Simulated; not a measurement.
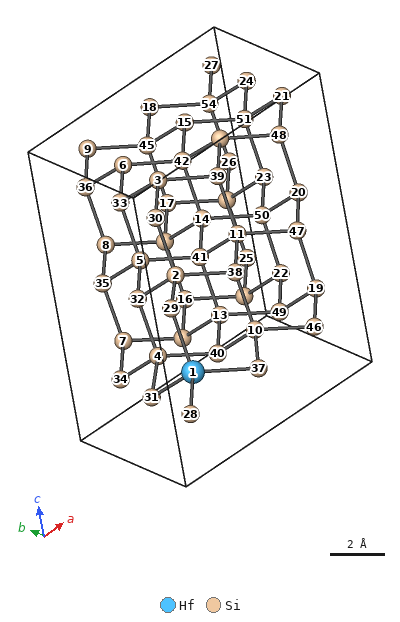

Figure 1. The structure as given in the input (ball-and-stick view of the cell of the calculation, seen slightly off an axis; atoms are numbered from 1 in the order of the input). Near neighbours in the crystal (not all of them lie inside the picture): Hf has 4 Si at 2.58 Å; Si has 4 Si at 2.32 to 2.36 Å; Si has 1 Hf at 2.58 Å and 3 Si at 2.32 Å.

# Single-point calculation of HfSi₅₃ (charge −1) (part 1 of 2)

HfSi₅₃ (defect cell, 54 atoms in the cell, total charge −1), computed with DFT PBE, scalar-relativistic, plane waves, PAW, spin-polarised.

The structure derives from an entry of the Crystallography Open Database. Figures and captions count atoms from 1; the log counts them from 0 in places.

### Input file
```yaml
crystal:
  lattice:
    - [0.0, 8.14068, 8.14068]
    - [8.14068, 0.0, 8.14068]
    - [8.14068, 8.14068, 0.0]
  atoms:
    - { symbol: Hf, position: [0.2499316077, 0.2502268791, 0.24940424], spin: 0.2 }
    - { symbol: Si, position: [0.2514895145, 0.2513404387, 0.5841052796] }
    - { symbol: Si, position: [0.2515728777, 0.2514056051, 0.9130024196] }
    - { symbol: Si, position: [0.251365507, 0.5835646587, 0.2513269654] }
    - { symbol: Si, position: [0.2499855521, 0.5832718238, 0.5831907465] }
    - { symbol: Si, position: [0.2513098476, 0.5842072494, 0.9128428319] }
    - { symbol: Si, position: [0.2513852046, 0.9126826824, 0.2513558416] }
    - { symbol: Si, position: [0.2512338544, 0.9132716386, 0.5839140571] }
    - { symbol: Si, position: [0.2496503475, 0.916632472, 0.9168166463] }
    - { symbol: Si, position: [0.5842576045, 0.2515224323, 0.2512907825] }
    - { symbol: Si, position: [0.5834149215, 0.2500972916, 0.5831687718] }
    - { symbol: Si, position: [0.5842042506, 0.2516496231, 0.9127553645] }
    - { symbol: Si, position: [0.5832241993, 0.583401788, 0.2498666926] }
    - { symbol: Si, position: [0.5831766864, 0.5835811661, 0.5831008044] }
    - { symbol: Si, position: [0.5836615806, 0.5837346439, 0.9161424922] }
    - { symbol: Si, position: [0.5835512568, 0.9136138146, 0.2512300903] }
    - { symbol: Si, position: [0.583606387, 0.9164249292, 0.5835742919] }
    - { symbol: Si, position: [0.5836649129, 0.9163799499, 0.9161450692] }
    - { symbol: Si, position: [0.9132992651, 0.2515295123, 0.2513470752] }
    - { symbol: Si, position: [0.9131995233, 0.2515951754, 0.5838455668] }
    - { symbol: Si, position: [0.9168835819, 0.2497459002, 0.9167714622] }
    - { symbol: Si, position: [0.9125017901, 0.584588213, 0.2512695885] }
    - { symbol: Si, position: [0.916248155, 0.583723271, 0.5835703638] }
    - { symbol: Si, position: [0.9162587676, 0.5838128563, 0.9161483523] }
    - { symbol: Si, position: [0.9166752359, 0.9167974484, 0.2496869415] }
    - { symbol: Si, position: [0.9163241875, 0.9163605534, 0.5835672038] }
    - { symbol: Si, position: [0.9166046415, 0.9169931129, 0.9166802287] }
    - { symbol: Si, position: [0.1585735213, 0.1578998602, 0.1582850568], spin: 0.2 }
    - { symbol: Si, position: [0.1586276988, 0.1586855701, 0.5242487045], spin: 0.2 }
    - { symbol: Si, position: [0.167414796, 0.1671915072, 0.8327328413] }
    - { symbol: Si, position: [0.1577458773, 0.5250467228, 0.158156494], spin: 0.2 }
    - { symbol: Si, position: [0.1657006697, 0.5002271324, 0.5002936027] }
    - { symbol: Si, position: [0.1656995147, 0.5003595298, 0.8333846158] }
    - { symbol: Si, position: [0.1672158561, 0.8322628417, 0.1673404854] }
    - { symbol: Si, position: [0.165750805, 0.8334485278, 0.500275845] }
    - { symbol: Si, position: [0.1671574123, 0.8328324388, 0.8325631761] }
    - { symbol: Si, position: [0.5247360111, 0.1589563333, 0.1580987719], spin: 0.2 }
    - { symbol: Si, position: [0.5004072569, 0.1658531423, 0.5002276743] }
    - { symbol: Si, position: [0.5005152326, 0.165815713, 0.833347929] }
    - { symbol: Si, position: [0.5003201586, 0.5003951775, 0.1655842031] }
    - { symbol: Si, position: [0.4999609938, 0.5000780173, 0.4998378764] }
    - { symbol: Si, position: [0.5002596035, 0.5005781623, 0.8332715934] }
    - { symbol: Si, position: [0.5002696046, 0.8335858557, 0.1655813032] }
    - { symbol: Si, position: [0.5001461645, 0.8338096923, 0.5001941183] }
    - { symbol: Si, position: [0.4996886994, 0.8334464462, 0.8333063929] }
    - { symbol: Si, position: [0.8328789504, 0.1673395753, 0.1672966058] }
    - { symbol: Si, position: [0.8336178207, 0.1658121752, 0.5002933515] }
    - { symbol: Si, position: [0.8328184622, 0.1675306123, 0.8324867634] }
    - { symbol: Si, position: [0.8334083731, 0.5004963763, 0.1655830444] }
    - { symbol: Si, position: [0.8333723076, 0.5005507503, 0.500185307] }
    - { symbol: Si, position: [0.8334156403, 0.4997904567, 0.8332975261] }
    - { symbol: Si, position: [0.8322327755, 0.8331730806, 0.1672120279] }
    - { symbol: Si, position: [0.8333431682, 0.8334578131, 0.4997027494] }
    - { symbol: Si, position: [0.8333848879, 0.8335592139, 0.8332814701] }
magnetization:
  spin_polarized: true
total_charge: -1
basis:
  ecutwfc: 420
  fft_grid_basis: typed
kpoints:
  mp_grid: { grid: [1, 1, 1] }
hamiltonian:
  xc: pbe
  pseudopotentials: { kind: paw }
scf:
  occupations: { method: gaussian, width: 0.05 }
output:
  forces: true
  stress: false
  eigenvalues: true
  bader: true
  write_density: true
  volumetric_format: npy
  populations: true
```

Launched with:
```bash
dft run input.yaml --threads 4 --pin off --max-ram 10240MiB --backend cpu --events-out ev --progress --plain --runs-dir out
```

### Log
```
Engine: dft, x86_64-unknown-linux-gnu
Pseudopotentials: kind: paw
Pseudopotential: Hf, paw, valence charge 26, recommended cutoff 420 eV (normal), Hf.paw
Pseudopotential: Si, paw, valence charge 4, recommended cutoff 420 eV (normal), Si.paw
Functional definition: PBE
  parameter kappa = 0.804
  parameter beta = 0.06672455060314922
  exchange = pbe_x(kappa = kappa, mu = beta*pi^2/3)
  correlation = pbe_c(beta = beta)
Crystal: 54 atoms, lattice volume = 1078.977 Å³
Basis set: ecut = 420 eV, 21187 PW (Γ), exchange–correlation on 160×160×160 points (8 copies of the dense FFT grid, shifted against one another)
Bands: 174, of which v1, the nominal top of the filled ones, is band 120 counted from 1 (119 counted from 0)
Symmetry: 1 space group operations
Space group: P1 (ITA 1), of the structure as read, at distance tolerance 1.0e-4 Å
Magnetic group: BNS 1.1 (UNI 1), of the structure as read, at distance tolerance 1.0e-4 Å
k-points: 1
Non-local potential: Hf, projectors of the file, l = 0: 3, l = 1: 2, l = 2: 2, l = 3: 3
Non-local potential: Si, projectors of the file, l = 0: 2, l = 1: 2, l = 2: 2
PAW form: soft (Blöchl's): semilocal exchange-correlation on the pseudo side does not see the compensation charge
PAW one-centre angular grid: Hf, 590 points (default); XC on 64 Gauss nodes
PAW one-centre angular grid: Si, 110 points (default); XC on 64 Gauss nodes
Initial density: superposition of atomic densities (chi_scale 0.1, normalization cell, long waves kept (reshape's long-wave potential 0.23 eV rms))
Starting moments: Σ|m| = 1 μB on 5 of 54 sites
Initial wavefunctions: pseudopotential atomic-orbital guess
Functional: x = pbe(κ = 0.804, μ = 0.2195149727645171), c = pbe(β = 0.06672455060314922)
SCF iter   1: F=—  HF=-49391.106334 eV  |F-HF|=—  |Δ(HF+E_count)|=         —  Δρ=2.69e-2 (↑2.69e-2 ↓2.60e-2)  dr2=4.71e1  dr2_m=7.66e-2  M=1.344 μB ∫|m|=1.362 μB  β_m=0.30  ethr=3.10e-3  ⟨swp⟩=6.0  Hψ=1562  notcnv=0  defer=6
Mixer restart at iter 1: flushing history
preconditioner: auto → Resta (q_TF=auto, 2.122 Å⁻¹)  ε∞=5.6  [insulator: Δε(μ)=0.252 eV  Ē_g=8.027 eV  σ=0.050 eV  W_gap=0.62  n_scr=168 (ndim 8)  ℏωp=17.2 eV  f_vac=0.000  D(μ)=36.02/eV (n_scr^D=282)  ε∞_Penn≈5.6]
spin=Collinear: Resta preconditioning applied to the charge; magnetization (m = ρ↑ − ρ↓) channel mixes plain (no charge-response kernel on spin).
SCF iter   2: F=—  HF=-49392.805691 eV  |F-HF|=—  |Δ(HF+E_count)|=    1.70e0  Δρ=1.95e-2 (↑1.93e-2 ↓1.95e-2)  dr2=2.01e1  dr2_m=8.94e-3  M=1.000 μB ∫|m|=1.042 μB  β_m=0.61  ethr=3.10e-3  ⟨swp⟩=2.5  Hψ=650  notcnv=0  defer=62
preconditioner: auto → Kerker (q_TF=auto, 2.122 Å⁻¹)  [metal: Δε(μ)=0.000 eV  Ē_g=7.829 eV  σ=0.050 eV  W_gap=0.00  n_scr=168 (ndim 8)  ℏωp=17.2 eV  f_vac=0.000  D(μ)=22.57/eV (n_scr^D=136)]
spin=Collinear: Kerker preconditioning applied to the charge; magnetization (m = ρ↑ − ρ↓) channel mixes plain (no charge-response kernel on spin).
SCF iter   3: F=—  HF=-49395.168410 eV  |F-HF|=—  |Δ(HF+E_count)|=    2.36e0  Δρ=5.20e-3 (↑5.20e-3 ↓4.99e-3)  dr2=1.97e0  dr2_m=4.15e-3  M=0.926 μB ∫|m|=0.974 μB  β_m=0.66  ethr=3.10e-3  ⟨swp⟩=2.0  Hψ=646  notcnv=0  defer=96
SCF iter   4: F=—  HF=-49395.057152 eV  |F-HF|=—  |Δ(HF+E_count)|=   1.11e-1  Δρ=3.23e-3 (↑3.23e-3 ↓3.11e-3)  dr2=9.40e-1  dr2_m=1.02e-3  M=0.925 μB ∫|m|=0.992 μB  β_m=0.63  ethr=8.24e-4  ⟨swp⟩=2.5  Hψ=658  notcnv=0  defer=94
SCF iter   5: F=—  HF=-49394.849202 eV  |F-HF|=—  |Δ(HF+E_count)|=   2.08e-1  Δρ=1.00e-3 (↑1.00e-3 ↓8.99e-4)  dr2=8.06e-2  dr2_m=6.23e-4  M=0.969 μB ∫|m|=1.062 μB  β_m=0.81  ethr=3.93e-4  ⟨swp⟩=2.0  Hψ=602  notcnv=0  defer=94
preconditioner: auto → Resta (q_TF=auto, 2.122 Å⁻¹)  ε∞=6.0  [insulator: Δε(μ)=0.555 eV  Ē_g=7.717 eV  σ=0.050 eV  W_gap=0.51  n_scr=168 (ndim 8)  ℏωp=17.2 eV  f_vac=0.000  D(μ)=23.78/eV (n_scr^D=136)  ε∞_Penn≈6.0]
spin=Collinear: Resta preconditioning applied to the charge; magnetization (m = ρ↑ − ρ↓) channel mixes plain (no charge-response kernel on spin).
SCF iter   6: F=—  HF=-49394.928104 eV  |F-HF|=—  |Δ(HF+E_count)|=   7.89e-2  Δρ=5.08e-4 (↑5.08e-4 ↓4.34e-4)  dr2=1.03e-2  dr2_m=1.52e-4  M=0.980 μB ∫|m|=1.079 μB  β_m=0.91  ethr=3.37e-5  ⟨swp⟩=2.0  Hψ=629  notcnv=0  defer=94
SCF iter   7: F=—  HF=-49394.935392 eV  |F-HF|=—  |Δ(HF+E_count)|=   7.29e-3  Δρ=1.29e-4 (↑1.29e-4 ↓1.24e-4)  dr2=1.57e-3  dr2_m=6.92e-6  M=0.986 μB ∫|m|=1.088 μB  β_m=0.92  ethr=4.29e-6  ⟨swp⟩=2.0  Hψ=615  notcnv=0  defer=94
SCF iter   8: F=—  HF=-49394.936372 eV  |F-HF|=—  |Δ(HF+E_count)|=   9.81e-4  Δρ=3.91e-5 (↑3.87e-5 ↓3.91e-5)  dr2=2.19e-4  dr2_m=3.32e-7  M=0.987 μB ∫|m|=1.091 μB  β_m=0.96  ethr=6.59e-7  ⟨swp⟩=2.0  Hψ=588  notcnv=0  defer=94
SCF iter   9: F=—  HF=-49394.936443 eV  |F-HF|=—  |Δ(HF+E_count)|=   7.13e-5  Δρ=8.70e-6 (↑8.70e-6 ↓7.73e-6)  dr2=9.64e-6  dr2_m=6.46e-8  M=0.988 μB ∫|m|=1.093 μB  β_m=0.98  ethr=9.17e-8  ⟨swp⟩=2.0  Hψ=580  notcnv=0  defer=94
SCF iter  10: F=—  HF=-49394.936408 eV  |F-HF|=—  |Δ(HF+E_count)|=   3.49e-5  Δρ=2.87e-6 (↑2.84e-6 ↓2.87e-6)  dr2=6.32e-7  dr2_m=1.68e-9  M=0.988 μB ∫|m|=1.093 μB  β_m=0.99  ethr=4.04e-9  ⟨swp⟩=2.0  Hψ=488  notcnv=0  defer=94
SCF iter  11: F=—  HF=-49394.936409 eV  |F-HF|=—  |Δ(HF+E_count)|=   4.49e-7  Δρ=8.49e-7 (↑8.49e-7 ↓8.20e-7)  dr2=1.11e-7  dr2_m=8.32e-11  M=0.988 μB ∫|m|=1.093 μB  β_m=1.00  ethr=2.64e-10  ⟨swp⟩=2.0  Hψ=558  notcnv=0  defer=94
SCF iter  12: F=-49394.936409 eV  HF=-49394.936409 eV  |F-HF|=5.72e-9  |Δ(HF+E_count)|=   2.86e-8  Δρ=2.86e-7 (↑2.86e-7 ↓2.29e-7)  dr2=9.56e-9  dr2_m=3.98e-11  M=0.988 μB ∫|m|=1.093 μB  ethr=4.18e-11  ⟨swp⟩=11.0  Hψ=2034  notcnv=0
SCF 1 converged in 12 iterations: F = -49394.936409 eV  dr2 = 9.56e-9
  greatest PAW one-centre occupation: 0.998 electrons in one spin orbital (limit 2), on the Hf atom at site 0 (counted from 0), in its partial waves of l = 0
```

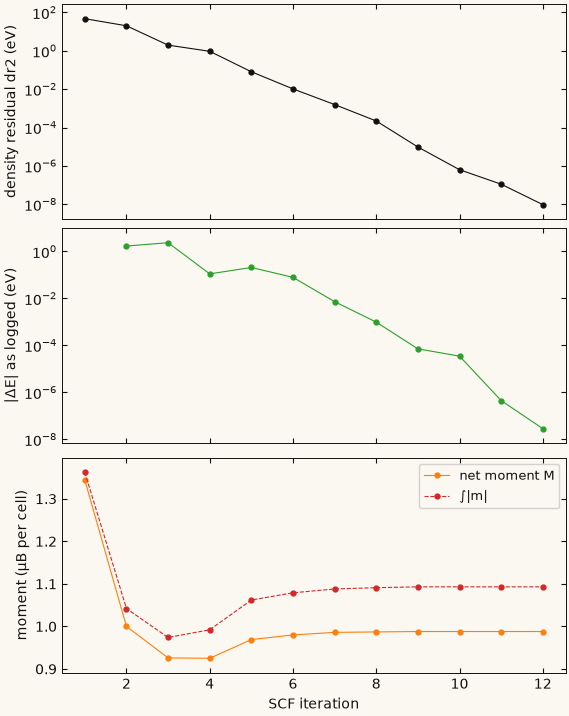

Figure 2. Convergence of the self-consistent field: density residual dr2, size of the energy change and magnetic moment against the SCF iteration. The residual falls at every step. The net moment goes from 1.3 to 1.0 μB per cell.

```
SCF converged after 12 iterations
Magnetization: 0.9879 μB (119.9939 up, 119.0061 down)
Absolute magnetization: 1.0973 μB (∫|ρ↑−ρ↓|, with the PAW one-centre terms)
Spin contamination: 0.0014 ħ² per cell (⟨S²⟩ above its minimum at these occupations)
Per-site moments (μB) at R_I (Å): [(0.09765873617094666, 1.0655625902439263), (0.005762718439941869, 0.9557068516472854), (0.005733899797948708, 0.9557746223470739), (0.0057479108696476934, 0.9559821185191908), (0.0036642572822520487, 0.9692848485378172), (0.005776181003566965, 0.955746042755878), (0.0058278399487723615, 0.955288864465863), (0.005770188345257969, 0.9559444279523301), (0.0014900759495516706, 0.9695289226156317), (0.00579855441273666, 0.9554655249375849), (0.0036660709069232687, 0.9693053638531268), (0.00580101520860512, 0.9557403598315858), (0.0036744157203328735, 0.9692682137644079), (0.003662550424633864, 0.969309493477464), (0.0018849761770189965, 0.9671680527289939), (0.0057129476093313435, 0.9559979113007755), (0.0018886212482489798, 0.9671634474000356), (0.001897742477928085, 0.9671934620342303), (0.005746820516853237, 0.9558209623628644), (0.005777431305018587, 0.9560272959388866), (0.0014917060591919684, 0.969553201126474), (0.005784735111997772, 0.9553152115381124), (0.0018848057056884157, 0.9671837631452062), (0.001905854163691432, 0.9671886793864348), (0.0014865107760877148, 0.9694412024341363), (0.0018791422276524465, 0.9671570814997867), (0.0014939397805743954, 0.9695832854109342), (0.0032868083390458496, 0.955288864465863), (0.003303739368909908, 0.9557068516472854), (0.0012744375062451068, 0.9641118695561853), (0.003288359480287153, 0.9553152115381124), (0.004725582238291647, 0.9651928741660665), (0.004764459646501456, 0.9652949761086471), (0.0012955639526593518, 0.9640216628592367), (0.00475341580945017, 0.965322017862347), (0.0012830181550765433, 0.9641081483745734), (0.0032953668389546988, 0.9554655249375849), (0.004758106581903077, 0.9652934656566067), (0.004766775803582782, 0.9653574280131554), (0.0047285858788560595, 0.9651399456424974), (-9.939177234032518e-5, 0.9692682137644079), (0.004768385921667686, 0.9653392251334694), (0.0047463705488549725, 0.9651940867459136), (0.0047320681691448135, 0.9652820494930024), (0.0021558565985137132, 0.9682671537458204), (0.001289435507032172, 0.9640860308280538), (0.004730382474295625, 0.9652954974026744), (0.0012888870663577186, 0.9640659506039849), (0.004756861994483932, 0.9651435398531499), (0.004758234974912539, 0.9653134980775467), (0.0021567610277858805, 0.9682854236365173), (0.0012758761692107602, 0.9639517949704651), (0.0021527502195328027, 0.9683539850459683), (0.002157464690832521, 0.9682767493915919)]
Free energy (F): -49394.936409 eV
Harris-Foulkes:  -49394.936409 eV  (|F-HF|=5.72e-9)
Internal energy: -49394.907549 eV  (E = F + TS)
E sigma→0 (E₀):  -49394.921979 eV
Entropy (-TS):   -0.028860 eV (-0.534 meV/atom)
Fermi energy:    7.095192 eV
--- Per-component energies (eV) ---
  E_band       = 47.457683
  E_kinetic    = 2629.213669
  E_local      = -11150.283422  (includes V_loc(G=0)·N_el)
  E_nonlocal   = 135.918339
  E_hartree    = 4958.380772
  E_xc         = -3241.619414
  E_vxc        = -2766.359920  (∫ρ·V_xc dr)
  E_paw        = -34114.980549  (= ΣΔE_a)
  E_vpaw       = 1282.215854  (= ΣTr[D̂ρ^β])
  E_aug_tail   = 0.000300  (compensation charges beyond the density's cutoff)
  E_ewald      = -8611.537243
  E_smearing   = -0.028860  (= −TS)
  E_closure    = 0.000000  (closes the sum)
  E_deformation_potential = -12.925810  (in the stress; not in F)
  Σ components = -49394.936409   (vs F -49394.936409, Δ=0.00e0)
```

Cost: the run behind this (54 atoms in its input) took 2.9 min of wall time on 4 threads of Intel Xeon 6975P-C (Granite Rapids), with a peak memory of 1.6 GiB. The host was shared, so the time is rough. The program was a development build.
